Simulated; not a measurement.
**LiGa: structure types compared**

Aim: relax 2 candidate structures of LiGa by the same steps and rank them by energy.

Program: an electronic-structure code. Level of theory: DFT PBE, scalar-relativistic, plane waves, PAW. These are calculated values, not measurements.

### 1 The structure to begin with

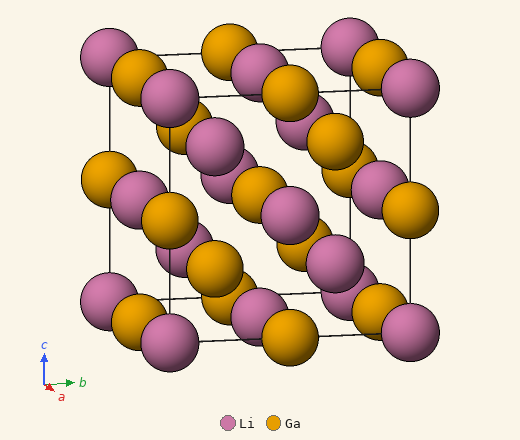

The starting structure, seen slightly off an axis (lithium pink, gallium amber). Atoms on the faces are drawn again on the opposite ones. The cell drawn here is the conventional one.

As a file:

```
Li Ga
1.0
     0.00000    3.08091    3.08091
     3.08091    0.00000    3.08091
     3.08091    3.08091    0.00000
Li Ga
2 2
Direct
  0.00000 0.00000 0.00000
  0.25000 0.25000 0.25000
  0.50000 0.50000 0.50000
  0.75000 0.75000 0.75000
```

This is candidate A: structure listed in a database for this formula (Fd-3m, No. 227).

### 2 A first look at the start (candidate A)

Input file input.yaml:

```yaml
crystal:
  lattice:
    - [0.0, 3.0809132218, 3.0809132218]
    - [3.0809132218, 0.0, 3.0809132218]
    - [3.0809132218, 3.0809132218, 0.0]
  atoms:
    - { symbol: Li, position: [0.0, 0.0, 0.0] }
    - { symbol: Li, position: [0.25, 0.25, 0.25] }
    - { symbol: Ga, position: [0.5, 0.5, 0.5] }
    - { symbol: Ga, position: [0.75, 0.75, 0.75] }
basis:
  ecutwfc: 420
kpoints:
  mp_grid: { grid: [6, 6, 6] }
hamiltonian:
  xc: pbe
scf:
  occupations: { method: gaussian, width: 0.1 }
  lower_state_search: "off"
output:
  forces: true
  stress: true
  eigenvalues: true
```

The run is started by

```
$ dft run input.yaml --threads 1 --pin off --max-ram 2560MiB --backend cpu --events-out ev --progress --plain --runs-dir out
```

The log of the run, shortened:

```text
Warning: RAYON_NUM_THREADS=1 ignored (pool sized by the plan → 1); use --threads N
[...]
Pseudopotentials: kind: paw
Pseudopotential: Li, paw, valence charge 3, recommended cutoff 420 eV (normal), Li.paw
Pseudopotential: Ga, paw, valence charge 13, recommended cutoff 420 eV (normal), Ga.paw
Functional definition: PBE
[...]
Crystal: 4 atoms, lattice volume = 58.488 Å³
Basis set: ecut = 420 eV, 1139 PW (Γ), exchange–correlation on 60×60×60 points (8 copies of the dense FFT grid, shifted against one another)
Bands: 20, of which v1, the nominal top of the filled ones, is band 16 counted from 1 (15 counted from 0)
Symmetry: 48 space group operations
Space group: Fd-3m (ITA 227), of the structure as read, at distance tolerance 3.9e-5 Å
[...]
Entropy (-TS):   -0.002754 eV (-0.688 meV/atom)
Fermi energy:    8.488389 eV
[...]
--- Forces (eV/Å), atoms counted from 1 ---
  atom   1  Li     0.00000000     0.00000000    -0.00000000
  atom   2  Li     0.00000000     0.00000000    -0.00000000
  atom   3  Ga    -0.00000000    -0.00000000     0.00000000
  atom   4  Ga    -0.00000000     0.00000000     0.00000000
[...]
--- Stress (GPa, compression-positive) ---
        1.577704      -0.000000       0.000000
       -0.000000       1.577704      -0.000000
       -0.000000       0.000000       1.577704
  P = ⅓ Tr σ = 1.5777 GPa (15.777 kbar)
--- Band table (eV; the first three rows and the last of 16) ---
  k-point 0: bands = ["-38.8477", "-38.7940", "-7.0304", "-7.0304", "-7.0304", "-7.0076", "-7.0076", "-6.7848", "-6.7848", "-6.7848", "-6.7348", "-6.7348", "-2.0114", "9.0323", "9.0323", "9.0323", "9.2259", "9.5514", "9.5514", "9.5514"]
[...]
```

Run time: 1.1 s. Hardware: 1 thread of Arm Neoverse V2, shared host; peak memory 0.3 GiB.

Read-out: pressure 1.6 GPa, largest force 0.00 eV/Å, gap on this mesh none (metal). The gap decides the next run's mesh: 14×14×14 points.

### 3 Relaxing cell and atoms (candidate A)

Changes to input.yaml since step 2:

```diff
@@ -13,3 +13,3 @@
 kpoints:
-  mp_grid: { grid: [6, 6, 6] }
+  mp_grid: { grid: [14, 14, 14] }
 hamiltonian:
@@ -18,3 +18,2 @@
   occupations: { method: gaussian, width: 0.1 }
-  lower_state_search: "off"
 output:
@@ -23 +22,10 @@
   eigenvalues: true
+  write_density: true
+  write_potential: true
+  elf: true
+  volumetric_format: npy
+relax:
+  adjacent_minimum: "off"
+  f_tol: 0.01
+  max_steps: 80
+  cell: { stress_tol: 0.05 }
```

The run is started by

```
$ dft run input.yaml --threads 1 --pin off --max-ram 2560MiB --backend cpu --events-out ev --progress --plain --runs-dir out
```

The log of the run:

```text
Warning: RAYON_NUM_THREADS=1 ignored (pool sized by the plan → 1); use --threads N
Engine: dft, aarch64-unknown-linux-gnu
[... 4 set-up lines as earlier in the session ...]
  parameter kappa = 0.804
  parameter beta = 0.06672455060314922
  exchange = pbe_x(kappa = kappa, mu = beta*pi^2/3)
  correlation = pbe_c(beta = beta)
Crystal: 4 atoms, lattice volume = 58.488 Å³
Basis set: ecut = 420 eV, 1139 PW (Γ), exchange–correlation on 60×60×60 points (8 copies of the dense FFT grid, shifted against one another)
Bands: 20, of which v1, the nominal top of the filled ones, is band 16 counted from 1 (15 counted from 0)
[... 2 set-up lines as earlier in the session ...]
k-points: 104 of 2744
Non-local potential: Li, projectors of the file, l = 0: 3, l = 1: 2, l = 2: 1
Non-local potential: Ga, projectors of the file, l = 0: 2, l = 1: 2, l = 2: 3, l = 3: 1
PAW form: soft (Blöchl's): semilocal exchange-correlation on the pseudo side does not see the compensation charge
PAW one-centre angular grid: Li, 110 points (default); XC on 64 Gauss nodes
PAW one-centre angular grid: Ga, 590 points (default); XC on 64 Gauss nodes
Initial density: superposition of atomic densities (neutral atoms: chi_scale 0, normalization atom), corrected by the library's trained network
Initial wavefunctions: pseudopotential atomic-orbital guess
Functional: x = pbe(κ = 0.804, μ = 0.2195149727645171), c = pbe(β = 0.06672455060314922)
SCF iter   1: F=—  HF=-7976.709501 eV  |F-HF|=—  |Δ(HF+E_count)|=         —  Δρ=1.91e-3  dr2=1.92e-3  ethr=1.77e-3  ⟨swp⟩=5.2  Hψ=8885  notcnv=0
preconditioner: auto → Kerker (q_TF=auto, 2.467 Å⁻¹)  [metal: Δε(μ)=0.024 eV  Ē_g=15.069 eV  σ=0.100 eV  W_gap=0.13  n_scr=14 (ndim 8)  ℏωp=25.7 eV  f_vac=0.000  D(μ)=0.61/eV (n_scr^D=0)]
SCF iter   2: F=—  HF=-7976.708744 eV  |F-HF|=—  |Δ(HF+E_count)|=   7.57e-4  Δρ=1.60e-3  dr2=1.17e-3  ethr=5.99e-6  ⟨swp⟩=2.0  Hψ=4031  notcnv=0
SCF iter   3: F=—  HF=-7976.708655 eV  |F-HF|=—  |Δ(HF+E_count)|=   8.95e-5  Δρ=6.84e-4  dr2=3.81e-4  ethr=3.67e-6  ⟨swp⟩=2.0  Hψ=3061  notcnv=0
SCF iter   4: F=—  HF=-7976.708545 eV  |F-HF|=—  |Δ(HF+E_count)|=   1.10e-4  Δρ=2.67e-4  dr2=2.22e-5  ethr=1.19e-6  ⟨swp⟩=2.0  Hψ=2500  notcnv=0
SCF iter   5: F=—  HF=-7976.708537 eV  |F-HF|=—  |Δ(HF+E_count)|=   8.35e-6  Δρ=4.34e-5  dr2=2.11e-6  ethr=6.94e-8  ⟨swp⟩=2.0  Hψ=3218  notcnv=0
SCF iter   6: F=—  HF=-7976.708536 eV  |F-HF|=—  |Δ(HF+E_count)|=   8.47e-7  Δρ=2.13e-5  dr2=1.23e-7  ethr=6.58e-9  ⟨swp⟩=2.0  Hψ=3534  notcnv=0
SCF iter   7: F=-7976.708536 eV  HF=-7976.708536 eV  |F-HF|=1.13e-8  |Δ(HF+E_count)|=   1.15e-8  Δρ=5.79e-6  dr2=1.22e-8  ethr=3.13e-10  ⟨swp⟩=7.1  Hψ=11828  notcnv=0
SCF 1 converged in 7 iterations: F = -7976.708536 eV  dr2 = 1.22e-8
relax step   1: F+E_penalty+E_count = -7976.70853607 eV  Δ(F+E_penalty+E_count) = +0.000e0 eV  max|allowed force component| = 5.551e-17 eV/Å  Δτ_max = 0.0000 Å  P = +2.075 GPa  Ω = 58.488 Å³  (7 SCF iters, dr2 threshold 1.00e-7 eV, accepted)
Crystal: 4 atoms, lattice volume = 60.632 Å³
Basis set: ecut = 420 eV, 1243 PW (Γ), exchange–correlation on 60×60×60 points (8 copies of the dense FFT grid, shifted against one another)
Initial density: handed on by an earlier stage of this run
Initial wavefunctions: those handed on with the density
iter 1 solved again at ethr=4.54e-6 eV; its pass at ethr=3.10e-3 eV (dr2=1.45e-3 eV) is discarded
SCF iter   1: F=—  HF=-7976.724777 eV  |F-HF|=—  |Δ(HF+E_count)|=         —  Δρ=1.39e-3  dr2=1.52e-3  ethr=4.54e-6  ⟨swp⟩=1.9  Hψ=11790  notcnv=0
preconditioner: auto → Kerker (q_TF=auto, 2.453 Å⁻¹)  [metal: Δε(μ)=0.053 eV  Ē_g=14.975 eV  σ=0.100 eV  W_gap=0.28  n_scr=14 (ndim 8)  ℏωp=25.2 eV  f_vac=0.000  D(μ)=0.55/eV (n_scr^D=0)]
SCF iter   2: F=—  HF=-7976.724287 eV  |F-HF|=—  |Δ(HF+E_count)|=   4.91e-4  Δρ=8.42e-4  dr2=4.59e-4  ethr=4.54e-6  ⟨swp⟩=2.0  Hψ=3136  notcnv=0
SCF iter   3: F=—  HF=-7976.724132 eV  |F-HF|=—  |Δ(HF+E_count)|=   1.54e-4  Δρ=4.05e-4  dr2=1.30e-4  ethr=1.43e-6  ⟨swp⟩=2.0  Hψ=3399  notcnv=0
SCF iter   4: F=—  HF=-7976.724074 eV  |F-HF|=—  |Δ(HF+E_count)|=   5.87e-5  Δρ=4.42e-5  dr2=5.77e-7  ethr=4.05e-7  ⟨swp⟩=2.0  Hψ=3541  notcnv=0
SCF iter   5: F=-7976.724075 eV  HF=-7976.724075 eV  |F-HF|=9.79e-8  |Δ(HF+E_count)|=   1.10e-6  Δρ=2.56e-5  dr2=2.00e-7  ethr=1.25e-9  ⟨swp⟩=10.5  Hψ=16745  notcnv=0
SCF 2 converged in 5 iterations: F = -7976.724075 eV  dr2 = 2.00e-7
  Residual-converged pass: ⟨swp⟩=1.0  Hψ=2499  notcnv=0  max |occ|·‖R‖ = 7.1e-9 eV (tolerance 1.0e-8 eV)  dr2=2.00e-7  dr2_onsite=1.07e-8  max |Δocc| = 1.1e-9
relax step   2: F+E_penalty+E_count = -7976.72407453 eV  Δ(F+E_penalty+E_count) = -1.554e-2 eV  max|allowed force component| = 2.429e-17 eV/Å  Δτ_max = 0.0000 Å  P = +0.360 GPa  Ω = 60.632 Å³  energy of the carried Pulay correction = -3.930e-4 eV  (5 SCF iters, dr2 threshold 4.00e-7 eV, accepted)
Crystal: 4 atoms, lattice volume = 61.103 Å³
iter 1 solved again at ethr=1.77e-7 eV; its pass at ethr=3.10e-3 eV (dr2=5.66e-5 eV) is discarded
SCF iter   1: F=—  HF=-7976.724588 eV  |F-HF|=—  |Δ(HF+E_count)|=         —  Δρ=2.96e-4  dr2=6.95e-5  ethr=1.77e-7  ⟨swp⟩=2.0  Hψ=11181  notcnv=0
preconditioner: auto → Kerker (q_TF=auto, 2.449 Å⁻¹)  [metal: Δε(μ)=0.056 eV  Ē_g=14.911 eV  σ=0.100 eV  W_gap=0.29  n_scr=14 (ndim 8)  ℏωp=25.1 eV  f_vac=0.000  D(μ)=0.54/eV (n_scr^D=0)]
SCF iter   2: F=—  HF=-7976.724561 eV  |F-HF|=—  |Δ(HF+E_count)|=   2.71e-5  Δρ=1.85e-4  dr2=2.23e-5  ethr=1.77e-7  ⟨swp⟩=2.4  Hψ=3408  notcnv=0
SCF iter   3: F=—  HF=-7976.724554 eV  |F-HF|=—  |Δ(HF+E_count)|=   7.16e-6  Δρ=8.11e-5  dr2=5.27e-6  ethr=6.98e-8  ⟨swp⟩=2.0  Hψ=3402  notcnv=0
SCF iter   4: F=-7976.724551 eV  HF=-7976.724551 eV  |F-HF|=3.56e-9  |Δ(HF+E_count)|=   2.35e-6  Δρ=8.99e-6  dr2=2.48e-8  ethr=1.01e-9  ⟨swp⟩=7.6  Hψ=15933  notcnv=0
SCF 3 converged in 4 iterations: F = -7976.724551 eV  dr2 = 2.48e-8
relax step   3: F+E_penalty+E_count = -7976.72455137 eV  Δ(F+E_penalty+E_count) = -4.768e-4 eV  max|allowed force component| = 5.667e-17 eV/Å  Δτ_max = 0.0000 Å  P = +0.024 GPa  Ω = 61.103 Å³  energy of the carried Pulay correction = -4.773e-4 eV  (4 SCF iters, dr2 threshold 3.24e-7 eV, accepted)
Initial wavefunctions: pseudopotential atomic-orbital guess (no wavefunctions were taken with the density)
iter 1 solved again at ethr=4.31e-8 eV; its pass at ethr=3.10e-3 eV (dr2=1.38e-5 eV) is discarded
SCF iter   1: F=—  HF=-7976.724262 eV  |F-HF|=—  |Δ(HF+E_count)|=         —  Δρ=4.02e-4  dr2=2.37e-6  ethr=4.31e-8  ⟨swp⟩=2.7  Hψ=13577  notcnv=0
preconditioner: auto → Kerker (q_TF=auto, 2.449 Å⁻¹)  [metal: Δε(μ)=0.056 eV  Ē_g=14.902 eV  σ=0.100 eV  W_gap=0.29  n_scr=14 (ndim 8)  ℏωp=25.1 eV  f_vac=0.000  D(μ)=0.54/eV (n_scr^D=0)]
SCF iter   2: F=—  HF=-7976.724807 eV  |F-HF|=—  |Δ(HF+E_count)|=   5.45e-4  Δρ=2.07e-4  dr2=9.69e-7  ethr=7.40e-9  ⟨swp⟩=2.0  Hψ=3182  notcnv=0
SCF iter   3: F=—  HF=-7976.724983 eV  |F-HF|=—  |Δ(HF+E_count)|=   1.77e-4  Δρ=4.93e-5  dr2=3.55e-8  ethr=3.03e-9  ⟨swp⟩=2.1  Hψ=3518  notcnv=0
SCF iter   4: F=—  HF=-7976.724994 eV  |F-HF|=—  |Δ(HF+E_count)|=   1.08e-5  Δρ=3.39e-6  dr2=2.71e-9  ethr=1.11e-10  ⟨swp⟩=2.0  Hψ=3749  notcnv=0
SCF iter   5: F=—  HF=-7976.724994 eV  |F-HF|=—  |Δ(HF+E_count)|=   2.98e-8  Δρ=9.17e-7  dr2=2.18e-10  ethr=8.47e-12  ⟨swp⟩=2.0  Hψ=3513  notcnv=0
SCF iter   6: F=-7976.724994 eV  HF=-7976.724994 eV  |F-HF|=1.16e-10  |Δ(HF+E_count)|=  6.79e-10  Δρ=2.12e-7  dr2=8.06e-12  ethr=1.00e-12  ⟨swp⟩=5.7  Hψ=9321  notcnv=0
SCF 4 converged in 6 iterations: F = -7976.724994 eV  dr2 = 8.06e-12
relax step   4: F+E_penalty+E_count = -7976.72499384 eV  Δ(F+E_penalty+E_count) = -4.425e-4 eV  max|allowed force component| = 5.204e-17 eV/Å  Δτ_max = 0.0000 Å  P = +0.021 GPa  Ω = 61.103 Å³  stress off target by 2.10e-2 GPa  SCF on the basis re-selected at this cell (its energy is not comparable with the rows above)  (6 SCF iters)
basis re-selected at this cell: Δ(F+E_penalty+E_count) = -4.425e-4 eV, ΔP = -0.003 GPa vs the last step (what re-selecting the basis moved, of the pressure what is left beyond the Pulay correction that the steps carried, after the strain that the cell walked since its last selection, with what the two solves' SCF thresholds leave and, on support functions, any second-order correction that the steps lacked; it is no measure of the basis error at this ecutwfc). This SCF's stress stands 2.10e-2 GPa from its target on what of the cell is left free (relax.cell.stress_tol is 5.00e-2 GPa) and its largest allowed force component is 5.20e-17 eV/Å (relax.f_tol is 1.00e-2 eV/Å): within both
SCF converged after 6 iterations
Free energy (F): -7976.724994 eV
Harris-Foulkes:  -7976.724994 eV  (|F-HF|=1.16e-10)
Internal energy: -7976.722286 eV  (E = F + TS)
E sigma→0 (E₀):  -7976.723640 eV
Entropy (-TS):   -0.002708 eV (-0.677 meV/atom)
Fermi energy:    8.047988 eV
--- Per-component energies (eV) ---
  E_band       = -276.669032
  E_kinetic    = 275.951612
  E_local      = -4268.684543  (includes V_loc(G=0)·N_el)
  E_nonlocal   = 778.952458
  E_hartree    = 1961.722194
  E_xc         = -160.756910
  E_vxc        = -145.066673  (∫ρ·V_xc dr)
  E_paw        = -4015.765835  (= ΣΔE_a)
  E_vpaw       = -841.266016  (= ΣTr[D̂ρ^β])
  E_aug_tail   = -0.000294  (compensation charges beyond the density's cutoff)
  E_ewald      = -2548.140969
  E_smearing   = -0.002708  (= −TS)
  E_closure    = -0.000000  (closes the sum)
  Σ components = -7976.724994   (vs F -7976.724994, Δ=0.00e0)
--- Forces (eV/Å), atoms counted from 1 ---
  atom   1  Li    -0.00000000    -0.00000000     0.00000000
  atom   2  Li     0.00000000     0.00000000    -0.00000000
  atom   3  Ga     0.00000000     0.00000000    -0.00000000
  atom   4  Ga    -0.00000000     0.00000000     0.00000000
  max |Σ_I F_I| component: 5.64e-18 eV/Å
--- Stress (GPa, compression-positive) ---
        0.021027      -0.000000      -0.000000
       -0.000000       0.021027      -0.000000
       -0.000000      -0.000000       0.021027
  P = ⅓ Tr σ = 0.0210 GPa (0.210 kbar)
--- Band table (eV; the first three rows and the last of 104) ---
  k-point 0: bands = ["-39.2961", "-39.2501", "-7.4388", "-7.4388", "-7.4388", "-7.4173", "-7.4173", "-7.2157", "-7.2157", "-7.2157", "-7.1731", "-7.1731", "-2.2351", "8.4237", "8.5478", "8.5478", "8.5478", "9.0811", "9.0811", "9.0811"]
  k-point 1: bands = ["-39.2957", "-39.2505", "-7.4440", "-7.4440", "-7.4380", "-7.4106", "-7.4106", "-7.2176", "-7.2176", "-7.2167", "-7.1717", "-7.1717", "-2.1867", "7.2515", "8.2517", "8.2517", "8.6560", "9.4310", "9.4310", "10.1035"]
  k-point 2: bands = ["-39.2944", "-39.2518", "-7.4519", "-7.4519", "-7.4360", "-7.3992", "-7.3992", "-7.2219", "-7.2219", "-7.2192", "-7.1687", "-7.1687", "-2.0428", "5.9705", "7.8665", "7.8665", "8.5055", "9.8825", "9.8825", "11.3899"]
  k-point 103: bands = ["-39.2729", "-39.2729", "-7.4856", "-7.4856", "-7.3626", "-7.3626", "-7.3022", "-7.3022", "-7.2655", "-7.2655", "-7.1343", "-7.1343", "0.9866", "0.9866", "4.3624", "4.3624", "9.9068", "9.9068", "12.0293", "12.0293"]
--- Relaxed structure (3 steps of the walk, 3 accepted, 1 SCFs on fresh bases) ---
  F+E_penalty+E_count = -7976.72499384 eV   max|allowed force component| = 5.204e-17 eV/Å   (the final SCF, on the basis selected at the relaxed cell)
  cell:  # Å, volume = 61.1029 Å³
    - [-5.604909236185149e-34, 3.1261557259204404, 3.1261557259204404]
    - [3.1261557259204404, -5.095372032895591e-34, 3.1261557259204404]
    - [3.1261557259204404, 3.1261557259204404, -2.5476860164477946e-34]
  atoms:
    - { symbol: Li, position: [-2.471163990447514e-34, -9.35395802971766e-34, 1.2469773495934094e-34] }
    - { symbol: Li, position: [0.25, 0.25, 0.25] }
    - { symbol: Ga, position: [0.5, 0.5, 0.5] }
    - { symbol: Ga, position: [0.75, 0.75, 0.75] }
```

Run time: 28 s. Hardware: 1 thread of Arm Neoverse V2, shared host; peak memory 0.41 GiB.

The steps of the relaxation:

| step | E - E(step 1) (eV/cell) | largest force component (eV/Å) | pressure (GPa) | volume (Å³) |
| --- | --- | --- | --- | --- |
| 1 | 0.0000 | 0.0000 | 2.07 | 58.49 |
| 2 | -0.0155 | 0.0000 | 0.36 | 60.63 |
| 3 | -0.0160 | 0.0000 | 0.02 | 61.10 |
| 4 | -0.0165 | 0.0000 | 0.02 | 61.10 |

Step 1 is the start. Step 4 repeats the geometry before it on a plane-wave basis chosen anew for that cell, so its energy need not be comparable with the rows above.

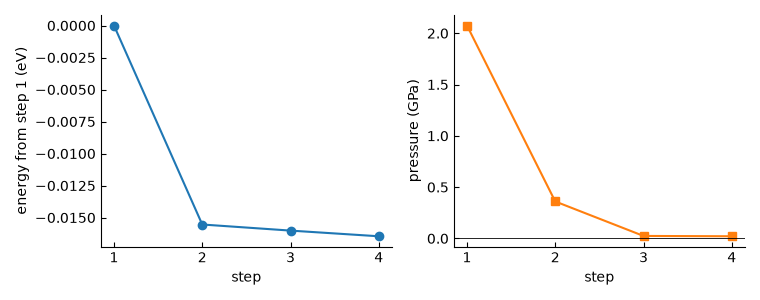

Energy and pressure along the relaxation.

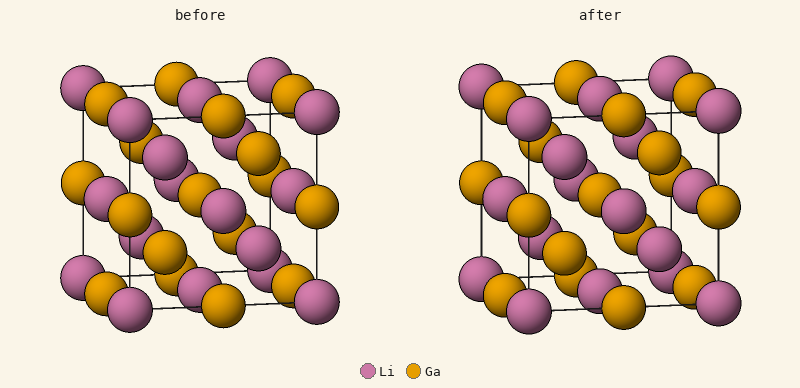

Before and after, at one scale. The change is too small to see at this scale.

Lengths and angles in the start's conventional setting:

|  | before | after | change |
| --- | --- | --- | --- |
| a (Å) | 6.162 | 6.252 | +1.5 % |
| b (Å) | 6.162 | 6.252 | +1.5 % |
| c (Å) | 6.162 | 6.252 | +1.5 % |
| volume (Å³/atom) | 14.62 | 15.28 | +4.5 % |
| shortest distance (Å) | 2.668 | 2.707 | +1.5 % |
| space group (0.01 Å) | Fd-3m | Fd-3m | same |

Forces and stress were held to the start's 48 operations: a distortion of lower symmetry was not tested.

Axes a, b and c in the maps are those of this run's conventional cell (a, b, c = 6.252, 6.252, 6.252 Å).

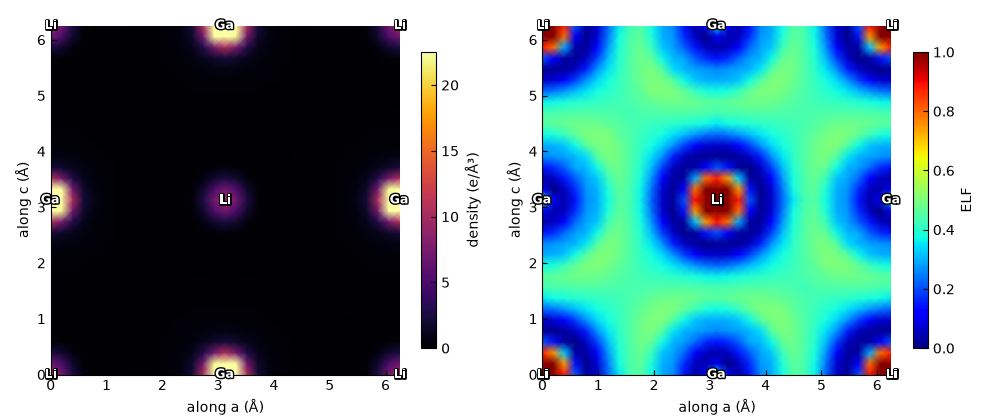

Density (left) and ELF (right) in a lattice plane of the grid's cell (edges 6.25 and 6.25 Å, at 0.000 of the third edge), which holds Li and Ga. Only atoms in the plane are labelled; the density scale stops at 22.51 e/Å³. Both are smooth fields of the valence electrons: close to the nuclei they are not physical.

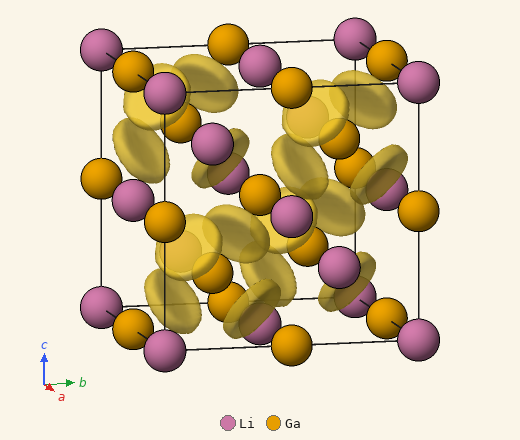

Surface of ELF = 0.51, drawn in one cell.

Outside the cores ELF peaks at 0.57 on the Ga–Ga line, 1.4 Å from Ga.

### 4 Changed: xc r2scan, ecutwfc left out

Input file input.yaml:

```yaml
crystal:
  lattice:
    - [0.0, 3.1261557259, 3.1261557259]
    - [3.1261557259, 0.0, 3.1261557259]
    - [3.1261557259, 3.1261557259, 0.0]
  atoms:
    - { symbol: Li, position: [0.0, 0.0, 0.0] }
    - { symbol: Li, position: [0.25, 0.25, 0.25] }
    - { symbol: Ga, position: [0.5, 0.5, 0.5] }
    - { symbol: Ga, position: [0.75, 0.75, 0.75] }
kpoints:
  mp_grid: { grid: [14, 14, 14] }
hamiltonian:
  xc: r2scan
scf:
  occupations: { method: gaussian, width: 0.1 }
output:
  forces: true
  eigenvalues: true
  stress: true
```

The run is started by

```
$ dft run input.yaml --threads 1 --pin off --max-ram 2560MiB --backend cpu --events-out ev --progress --plain --runs-dir out
```

The log of the run, shortened:

```text
Warning: RAYON_NUM_THREADS=1 ignored (pool sized by the plan → 1); use --threads N
[...]
[... 1 set-up line as earlier in the session ...]
Pseudopotential: Li, paw, valence charge 3, recommended cutoff 500 eV (meta_gga), Li.paw
Pseudopotential: Ga, paw, valence charge 13, recommended cutoff 500 eV (meta_gga), Ga.paw
Functional definition: r2SCAN
[...]
Crystal: 4 atoms, lattice volume = 61.103 Å³
[...]
--- Stress (GPa, compression-positive) ---
       -1.774117      -0.000000      -0.000000
        0.000000      -1.774117       0.000000
        0.000000       0.000000      -1.774117
  P = ⅓ Tr σ = -1.7741 GPa (-17.741 kbar)
--- Band table (eV; the first three rows and the last of 104) ---
  k-point 0: bands = ["-41.0616", "-41.0184", "-7.9592", "-7.9592", "-7.9592", "-7.9396", "-7.9396", "-7.7284", "-7.7284", "-7.7284", "-7.6793", "-7.6793", "-2.8226", "8.5080", "8.5080", "8.5080", "8.7398", "9.1153", "9.1153", "9.1153"]
[...]
```

Wall time 17 s (1 thread of Arm Neoverse V2, shared host); peak memory 0.62 GiB.

| run | ending | energy change | pressure (GPa) | gap (eV) | force (eV/Å) | cycles | time |
| --- | --- | --- | --- | --- | --- | --- | --- |
| step 3 | converged | - | 0.0 | 0.00 | 0.00 | - | 28 s |
| variant | converged | not comparable | -1.8 | 0.00 | 0.00 | 7 | 17 s |

After a change of functional the difference of the totals has no physical meaning; the pressure goes from 0.0 to -1.8 GPa. The cutoff changed too.

[end of part 1 of 3]
